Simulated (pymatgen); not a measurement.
# X-ray and neutron powder patterns of KNaSO₄

KNaSO₄ (space group P3̄m1, No. 164); a = 5.684 Å and c = 7.260 Å (computed by DFT). The two patterns below are simulations from the same structure, for Cu Kα radiation (1.5418 Å) and neutrons of 2.41 Å (without magnetic scattering). The axis Q = 4π sin θ/λ doesn’t depend on the wavelength, so lines of the same planes stand at the same place.

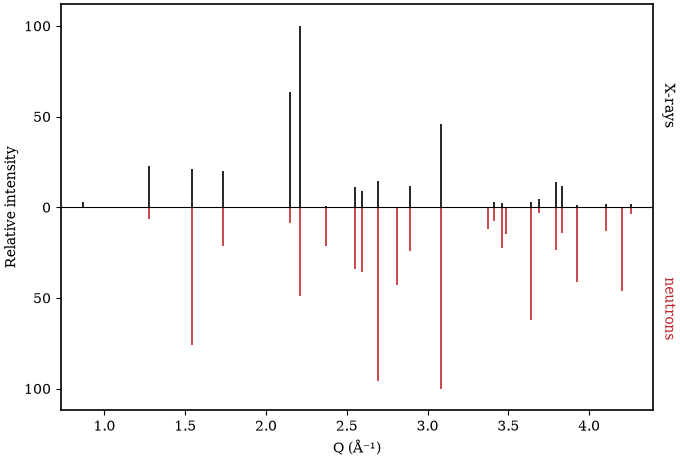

In the range that both cover, (110) (d = 2.842 Å) is the strongest line with X-rays and (202) (d = 2.037 Å) with neutrons. (021) goes from 14 % with X-rays to 96 % with neutrons. (012) goes from 64 % with X-rays to 9 % with neutrons. X-rays scatter from electrons, so K with 19 of them outweighs O with 8, and the atoms' scattering falls off towards high Q. Neutrons scatter from nuclei, without such a fall-off, and with scattering lengths that have nothing to do with the number of electrons: 3.7 fm for K, 2.8 fm for S, 3.6 fm for Na and 5.8 fm for O. The X-ray pattern was computed with B factors of 1.4 to 2.5 Å², the neutron pattern with the atoms at rest. Both patterns are scaled to their strongest line in the range shown, and some weak lines are left out. The run says nothing on whether this crystal structure is the stable one.

Wall times of the underlying runs (pymatgen, KNaSO4), all on 1 thread of Arm Neoverse V2, shared host:

| run | wall time |
| --- | --- |
| X-ray powder pattern | 1.3 s |
| neutron powder pattern | 1.3 s |
